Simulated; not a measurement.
**Run report: C$_{4}$H$_{10}$O, molecular dynamics (part 1 of 3)**

System: C$_{4}$H$_{10}$O.
Method: RKS BLYP/6-31G*.

The geometry comes from this level: PBE0-D4/def2-TZVP.

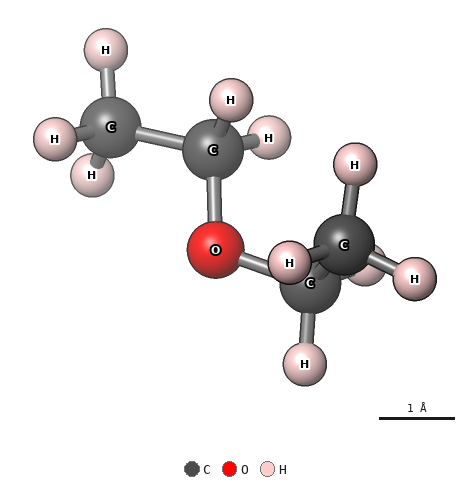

Fig. 1: The structure as given in the input (ball-and-stick view, seen at a tilt). Bond lengths as drawn: C–C 1.51 to 1.52 Å, C–H 1.09 to 1.10 Å and C–O 1.41 Å.

Input file
```yaml
crystal:
  periodic: [false, false, false]
  atoms:
    - {symbol: C, position_ang: [-0.139550, 1.566247, -1.742920]}
    - {symbol: C, position_ang: [0.265895, 0.398138, -0.880097]}
    - {symbol: O, position_ang: [-0.808626, 0.074552, -0.032857]}
    - {symbol: C, position_ang: [-0.609875, -1.088149, 0.734541]}
    - {symbol: C, position_ang: [0.363596, -0.906517, 1.882816]}
    - {symbol: H, position_ang: [-0.385659, 2.431292, -1.123876]}
    - {symbol: H, position_ang: [0.674877, 1.843663, -2.415816]}
    - {symbol: H, position_ang: [-1.016325, 1.314600, -2.342736]}
    - {symbol: H, position_ang: [1.162567, 0.653671, -0.297743]}
    - {symbol: H, position_ang: [0.521899, -0.473169, -1.503985]}
    - {symbol: H, position_ang: [-1.595948, -1.354457, 1.123615]}
    - {symbol: H, position_ang: [-0.279819, -1.912542, 0.083538]}
    - {symbol: H, position_ang: [0.047328, -0.079746, 2.522620]}
    - {symbol: H, position_ang: [1.377892, -0.702917, 1.533384]}
    - {symbol: H, position_ang: [0.399750, -1.815462, 2.488717]}
basis:
  gaussian: {orbitals: "6-31G*"}
hamiltonian: {xc: {name: BLYP}}
md: {timestep: 1 fs, n_steps: 30, ensemble: nvt_langevin, temperature: 500, initial_velocities: maxwell_boltzmann, friction: 0.01, seed: 967}
```

Machine: 4 threads of AMD EPYC, 15 GiB of memory available, shared host.

Launch command:
```bash
dft run in.yaml --threads 4 --pin off --events-out ev --progress --plain --max-ram 10444MiB
```

The program's output
```
Functional definition: BLYP
  name "BLYP"
  cite "Becke, Phys. Rev. A 38, 3098 (1988) doi:10.1103/PhysRevA.38.3098"
  cite "Lee, Yang & Parr, Phys. Rev. B 37, 785 (1988) doi:10.1103/PhysRevB.37.785"
  parameter beta = 0.0042
  parameter a = 0.04918
  parameter b = 0.132
  parameter c = 0.2533
  parameter d = 0.349
  exchange = b88_x(beta = beta)
  correlation = lyp_c(a = a, b = b, c = c, d = d)
1251 factors; their error is unknown
mean field evaluation 1: about -6342.6154 eV, gradient 7.1e1 eV
mean field evaluation 2: about -6327.4122 eV, gradient 1.1e2 eV
mean field evaluation 4: about -6354.6838 eV, gradient 7.3e0 eV
mean field evaluation 8: about -6354.6844 eV, gradient 4.0e-1 eV
mean field evaluation 16: about -6354.6847 eV, gradient 8.6e-5 eV
mean field -6354.68469307 eV, -233.5303551103 hartree, gradient 6.0e-6 eV, S^2 0.000000; 0 other end points of the search recorded, 0 dependent functions left out
the calculation of the forces begins
reference -6354.68498485 eV, -233.5303658330 hartree; 21, 21 occupied and 74, 74 virtual orbitals, 1251 factors
md step     0: t =     0.00 fs  T =   466.7 K  F+E_penalty+E_count = -6354.68469307 eV  E_kin = 0.904820 eV  (28 SCF iters)
these checks for a lower state are left out or cut short: starts, cluster_reference, orbital_swaps, neighbouring_geometries, increment
1251 factors; their error is unknown
mean field -6354.60119484 eV, -233.5272866069 hartree, gradient 2.4e-5 eV, S^2 0.000000; 0 other end points of the search recorded, 0 dependent functions left out
the calculation of the forces begins
reference -6354.60148718 eV, -233.5272973503 hartree; 21, 21 occupied and 74, 74 virtual orbitals, 1251 factors
md step     1: t =     1.00 fs  T =   410.3 K  F+E_penalty+E_count = -6354.60119484 eV  E_kin = 0.795562 eV  (29 SCF iters)
[... from here on the SCF iterations and repeated set-up lines of each step are left out, up to the last step ...]
md step     2: t =     2.00 fs  T =   338.1 K  F+E_penalty+E_count = -6354.39918426 eV  E_kin = 0.655625 eV  (29 SCF iters)
md step     3: t =     3.00 fs  T =   253.3 K  F+E_penalty+E_count = -6354.24447342 eV  E_kin = 0.491125 eV  (29 SCF iters)
md step     4: t =     4.00 fs  T =   223.5 K  F+E_penalty+E_count = -6354.20572007 eV  E_kin = 0.433401 eV  (29 SCF iters)
md step     5: t =     5.00 fs  T =   231.3 K  F+E_penalty+E_count = -6354.23007880 eV  E_kin = 0.448548 eV  (30 SCF iters)
md step     6: t =     6.00 fs  T =   237.6 K  F+E_penalty+E_count = -6354.25324048 eV  E_kin = 0.460754 eV  (30 SCF iters)
md step     7: t =     7.00 fs  T =   252.5 K  F+E_penalty+E_count = -6354.22655369 eV  E_kin = 0.489559 eV  (30 SCF iters)
md step     8: t =     8.00 fs  T =   228.8 K  F+E_penalty+E_count = -6354.15278795 eV  E_kin = 0.443556 eV  (30 SCF iters)
md step     9: t =     9.00 fs  T =   219.4 K  F+E_penalty+E_count = -6354.14421582 eV  E_kin = 0.425352 eV  (30 SCF iters)
md step    10: t =    10.00 fs  T =   267.8 K  F+E_penalty+E_count = -6354.26506541 eV  E_kin = 0.519286 eV  (30 SCF iters)
md step    11: t =    11.00 fs  T =   361.9 K  F+E_penalty+E_count = -6354.41625941 eV  E_kin = 0.701655 eV  (30 SCF iters)
md step    12: t =    12.00 fs  T =   379.6 K  F+E_penalty+E_count = -6354.44991021 eV  E_kin = 0.735942 eV  (30 SCF iters)
md step    13: t =    13.00 fs  T =   326.6 K  F+E_penalty+E_count = -6354.39777195 eV  E_kin = 0.633290 eV  (30 SCF iters)
md step    14: t =    14.00 fs  T =   296.5 K  F+E_penalty+E_count = -6354.36879610 eV  E_kin = 0.574803 eV  (30 SCF iters)
md step    15: t =    15.00 fs  T =   336.3 K  F+E_penalty+E_count = -6354.40134282 eV  E_kin = 0.652114 eV  (30 SCF iters)
md step    16: t =    16.00 fs  T =   360.1 K  F+E_penalty+E_count = -6354.43795158 eV  E_kin = 0.698228 eV  (30 SCF iters)
md step    17: t =    17.00 fs  T =   362.2 K  F+E_penalty+E_count = -6354.43907909 eV  E_kin = 0.702316 eV  (30 SCF iters)
md step    18: t =    18.00 fs  T =   336.6 K  F+E_penalty+E_count = -6354.40563285 eV  E_kin = 0.652559 eV  (48 SCF iters)
md step    19: t =    19.00 fs  T =   305.8 K  F+E_penalty+E_count = -6354.37028516 eV  E_kin = 0.592983 eV  (30 SCF iters)
md step    20: t =    20.00 fs  T =   312.0 K  F+E_penalty+E_count = -6354.36143170 eV  E_kin = 0.604940 eV  (30 SCF iters)
md step    21: t =    21.00 fs  T =   270.8 K  F+E_penalty+E_count = -6354.35149095 eV  E_kin = 0.525038 eV  (30 SCF iters)
md step    22: t =    22.00 fs  T =   242.9 K  F+E_penalty+E_count = -6354.32864658 eV  E_kin = 0.470914 eV  (30 SCF iters)
md step    23: t =    23.00 fs  T =   223.6 K  F+E_penalty+E_count = -6354.30620926 eV  E_kin = 0.433525 eV  (30 SCF iters)
md step    24: t =    24.00 fs  T =   243.6 K  F+E_penalty+E_count = -6354.28691732 eV  E_kin = 0.472350 eV  (31 SCF iters)
md step    25: t =    25.00 fs  T =   221.1 K  F+E_penalty+E_count = -6354.26914117 eV  E_kin = 0.428698 eV  (30 SCF iters)
md step    26: t =    26.00 fs  T =   228.9 K  F+E_penalty+E_count = -6354.27606128 eV  E_kin = 0.443910 eV  (30 SCF iters)
md step    27: t =    27.00 fs  T =   229.7 K  F+E_penalty+E_count = -6354.29165663 eV  E_kin = 0.445409 eV  (30 SCF iters)
md step    28: t =    28.00 fs  T =   219.4 K  F+E_penalty+E_count = -6354.29252818 eV  E_kin = 0.425368 eV  (31 SCF iters)
md step    29: t =    29.00 fs  T =   213.9 K  F+E_penalty+E_count = -6354.27696738 eV  E_kin = 0.414797 eV  (30 SCF iters)
these checks for a lower state are left out or cut short: starts, cluster_reference, orbital_swaps, neighbouring_geometries, increment
1251 factors; their error is unknown
mean field -6354.28580276 eV, -233.5156961617 hartree, gradient 1.4e-5 eV, S^2 0.000000; 0 other end points of the search recorded, 0 dependent functions left out
the calculation of the forces begins
reference -6354.28610135 eV, -233.5157071350 hartree; 21, 21 occupied and 74, 74 virtual orbitals, 1251 factors
1251 factors; their error is unknown
mean field evaluation 256: about -6354.2854 eV, gradient 4.3e-1 eV
mean field -6354.28580276 eV, -233.5156961617 hartree, gradient 1.4e-5 eV, S^2 0.000000; 1 other end points of the search recorded, 0 dependent functions left out
the calculation of the forces begins
reference -6354.28610135 eV, -233.5157071350 hartree; 21, 21 occupied and 74, 74 virtual orbitals, 1251 factors
md step    30: t =    30.00 fs  T =   225.4 K  F+E_penalty+E_count = -6354.28580276 eV  E_kin = 0.436968 eV  (47 SCF iters)
```

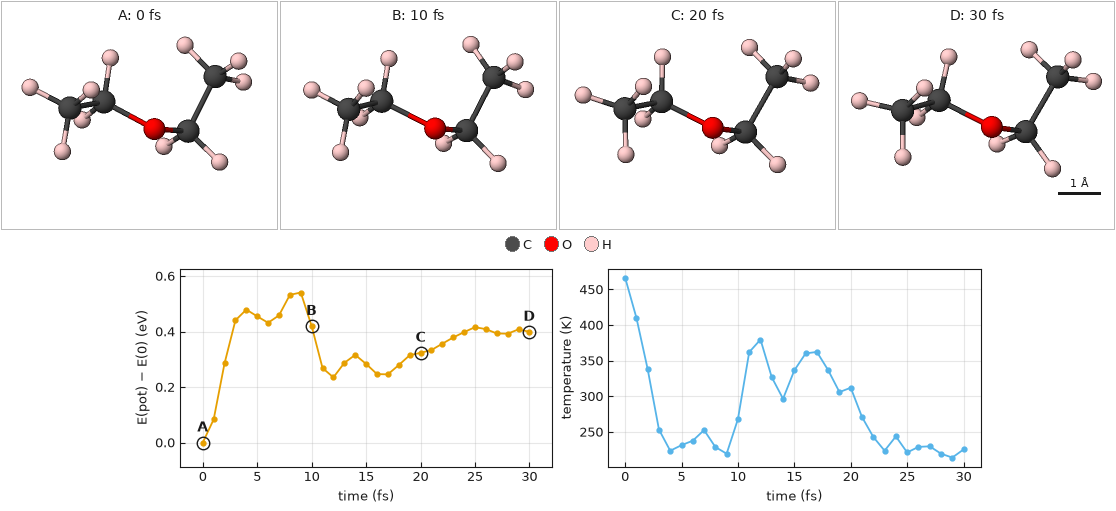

Fig. 2: Frames of the molecular dynamics (ball-and-stick, seen at a tilt) above the curves, on which the letters mark them. The trajectory kept here has 31 frames over 30 fs. The temperature starts at 467 K, ranges from 214 to 467 K and averages 271 K over the second half. The potential energy ends 0.399 eV above its first value. After an unweighted best fit of the last frame on the first, the root-mean-square displacement is 0.18 Å, and H7 has moved furthest (0.32 Å).

```
Total energy: -6354.28610135 eV, -233.5157071350 hartree
Atom 0 at    -0.317434     1.589456    -1.900123 Å, force    -1.355972    -1.279966     1.470986 eV/Å
Atom 1 at     0.284037     0.528005    -0.887404 Å, force    -0.491991     0.076587    -0.217738 eV/Å
Atom 2 at    -0.778569     0.049728    -0.034780 Å, force    -0.109768    -0.295208     0.213915 eV/Å
Atom 3 at    -0.451224    -1.144749     0.760157 Å, force    -0.606843     0.171015    -0.329066 eV/Å
Atom 4 at     0.401065    -0.844767     2.059480 Å, force    -2.963293     0.536726    -0.610882 eV/Å
Atom 5 at    -0.642791     2.453334    -1.255280 Å, force     0.273696    -0.176821    -1.038748 eV/Å
Atom 6 at     0.369083     1.786694    -2.717802 Å, force     0.500066     0.613995    -0.024044 eV/Å
Atom 7 at    -1.244782     1.124782    -2.402849 Å, force     0.974093     0.519362     0.812595 eV/Å
Atom 8 at     1.066805     0.898435    -0.203025 Å, force     0.314811     0.552784    -0.450650 eV/Å
Atom 9 at     0.729585    -0.290203    -1.478100 Å, force     0.039576    -0.369598    -0.029390 eV/Å
Atom 10 at    -1.471784    -1.603130     0.930490 Å, force     0.892879     0.315502     0.313749 eV/Å
Atom 11 at     0.095331    -1.808505     0.072363 Å, force     0.144368    -0.415595     0.129106 eV/Å
Atom 12 at    -0.031574     0.078558     2.487410 Å, force     0.154352    -0.012552     0.088413 eV/Å
Atom 13 at     1.377563    -0.653581     1.758976 Å, force     2.295310     0.406875    -0.401241 eV/Å
Atom 14 at     0.373291    -1.596199     2.842636 Å, force    -0.061283    -0.643105     0.072994 eV/Å
Dipole moment:     0.228000    -0.108306     0.001650 e Å
```

Trajectory as extended XYZ (Å, eV, eV/Å), 31 frames, from step=0 to step=30
```
15
Properties=species:S:1:pos:R:3:forces:R:3 step=0 time_fs=0.0 energy=-6354.68469 temperature=466.7
C    -0.1396    1.5662   -1.7429   -0.0467   0.2207  -0.1792
C     0.2659    0.3981   -0.8801    0.4153  -0.0449  -0.1547
O    -0.8086    0.0746   -0.0329   -0.8585   0.5341   0.0394
C    -0.6099   -1.0881    0.7345   -0.1059  -0.4180   0.1011
C     0.3636   -0.9065    1.8828    0.1615  -0.0465   0.2420
H    -0.3857    2.4313   -1.1239   -0.0920   0.2963   0.1813
H     0.6749    1.8437   -2.4158    0.2553   0.1119  -0.2328
H    -1.0163    1.3146   -2.3427   -0.2911  -0.0586  -0.2019
H     1.1626    0.6537   -0.2977    0.3544   0.0825   0.1356
H     0.5219   -0.4732   -1.5040    0.1521  -0.2849  -0.2340
H    -1.5959   -1.3545    1.1236   -0.3386  -0.1031   0.1259
H    -0.2798   -1.9125    0.0835    0.1014  -0.3364  -0.1926
H     0.0473   -0.0797    2.5226   -0.0827   0.2687   0.2183
H     1.3779   -0.7029    1.5334    0.3354   0.0715  -0.0796
H     0.3997   -1.8155    2.4887    0.0401  -0.2935   0.2313
15
Properties=species:S:1:pos:R:3:forces:R:3 step=1 time_fs=1.0 energy=-6354.60120 temperature=410.3
C    -0.1577    1.5648   -1.7463    1.7376   0.3586  -0.1670
C     0.2685    0.4015   -0.8806    0.6145  -0.5866  -0.0083
O    -0.8081    0.0708   -0.0271   -0.6685   0.6906  -0.3766
C    -0.6041   -1.0853    0.7364    0.8797  -0.7108  -0.6720
C     0.3623   -0.8997    1.8793    1.0938  -0.7055   0.1351
H    -0.3815    2.4336   -1.1236   -0.1342   0.3034   0.0582
H     0.7092    1.8057   -2.4197   -0.5439   0.1141   0.2608
H    -1.0004    1.3114   -2.3546   -0.9137  -0.2150  -0.5510
H     1.1714    0.6489   -0.2655   -0.1153   0.0484  -0.3755
H     0.5376   -0.4922   -1.5199   -0.0526   0.3704   0.2595
H    -1.5711   -1.3350    1.1092   -1.1562  -0.4717   0.4934
H    -0.2464   -1.9244    0.0794   -0.2041   0.1254   0.1545
H     0.0436   -0.0813    2.5035   -0.1505   0.6806   0.5205
H     1.4127   -0.7100    1.5310   -0.5619  -0.1188   0.2591
H     0.3604   -1.8225    2.4927    0.1753   0.1168   0.0092
15
Properties=species:S:1:pos:R:3:forces:R:3 step=2 time_fs=2.0 energy=-6354.39918 temperature=338.1
C    -0.1741    1.5636   -1.7498    2.9265   0.3710  -0.1941
C     0.2714    0.4042   -0.8819    0.6324  -0.9919   0.1527
O    -0.8077    0.0671   -0.0217   -0.5088   0.8226  -0.7720
C    -0.5974   -1.0826    0.7374    1.5262  -0.9893  -1.1828
C     0.3616   -0.8926    1.8759    1.6652  -1.1582   0.2168
H    -0.3793    2.4373   -1.1212   -0.1578   0.2252  -0.1247
H     0.7394    1.7685   -2.4247   -1.2035   0.1975   0.6053
H    -0.9960    1.3001   -2.3685   -1.1463  -0.2430  -0.6631
H     1.1740    0.6444   -0.2358   -0.3951   0.0432  -0.7833
H     0.5495   -0.5086   -1.5360   -0.1951   0.8537   0.6350
H    -1.5542   -1.3242    1.0989   -1.6709  -0.7236   0.7345
H    -0.2148   -1.9366    0.0806   -0.4524   0.4702   0.3605
H     0.0345   -0.0757    2.4864   -0.1350   0.8848   0.6801
H     1.4426   -0.7167    1.5319   -1.1975  -0.2151   0.4825
H     0.3248   -1.8267    2.4951    0.3122   0.4529  -0.1475
15
Properties=species:S:1:pos:R:3:forces:R:3 step=3 time_fs=3.0 energy=-6354.24447 temperature=253.3
C    -0.1877    1.5633   -1.7537    3.3298   0.1382  -0.3813
C     0.2747    0.4063   -0.8841    0.4418  -1.2245   0.2983
O    -0.8079    0.0635   -0.0167   -0.3616   0.8939  -1.1067
C    -0.5885   -1.0811    0.7381    1.3199  -1.3030  -1.3119
C     0.3619   -0.8862    1.8726    1.8320  -1.2270   0.5317
H    -0.3777    2.4396   -1.1192   -0.1834   0.1699  -0.2763
H     0.7605    1.7327   -2.4249   -1.6108   0.3511   0.7296
H    -1.0063    1.2861   -2.3852   -0.8813  -0.1174  -0.4320
H     1.1693    0.6411   -0.2132   -0.4726   0.0726  -1.0384
H     0.5587   -0.5172   -1.5490   -0.2769   1.1215   0.8652
H    -1.5537   -1.3248    1.0933   -1.4172  -0.7466   0.6931
H    -0.1868   -1.9461    0.0877   -0.6104   0.6649   0.4123
H     0.0207   -0.0641    2.4727   -0.0327   0.8290   0.6568
H     1.4617   -0.7212    1.5412   -1.5017  -0.2405   0.5534
H     0.2957   -1.8244    2.4955    0.4251   0.6179  -0.1939
15
Properties=species:S:1:pos:R:3:forces:R:3 step=4 time_fs=4.0 energy=-6354.20572 temperature=223.5
C    -0.1984    1.5629   -1.7575    3.0454  -0.1265  -0.5851
C     0.2783    0.4079   -0.8870    0.1055  -1.2946   0.4297
O    -0.8089    0.0604   -0.0124   -0.2011   0.9103  -1.3447
C    -0.5781   -1.0807    0.7385    0.3939  -1.6239  -1.1574
C     0.3636   -0.8819    1.8693    1.6006  -0.9636   1.0341
H    -0.3793    2.4447   -1.1195   -0.1927   0.0475  -0.4184
H     0.7645    1.7035   -2.4159   -1.6873   0.5277   0.6128
H    -1.0278    1.2723   -2.4039   -0.3088   0.0961   0.0245
H     1.1634    0.6374   -0.2028   -0.4284   0.1369  -1.1221
H     0.5662   -0.5153   -1.5566   -0.3161   1.1687   0.9393
H    -1.5687   -1.3366    1.0925   -0.5193  -0.5611   0.4247
H    -0.1644   -1.9495    0.0970   -0.6750   0.7090   0.3546
H     0.0067   -0.0489    2.4641    0.1369   0.5592   0.4790
H     1.4669   -0.7281    1.5595   -1.4449  -0.1988   0.4728
H     0.2737   -1.8161    2.4948    0.4914   0.6130  -0.1437
```
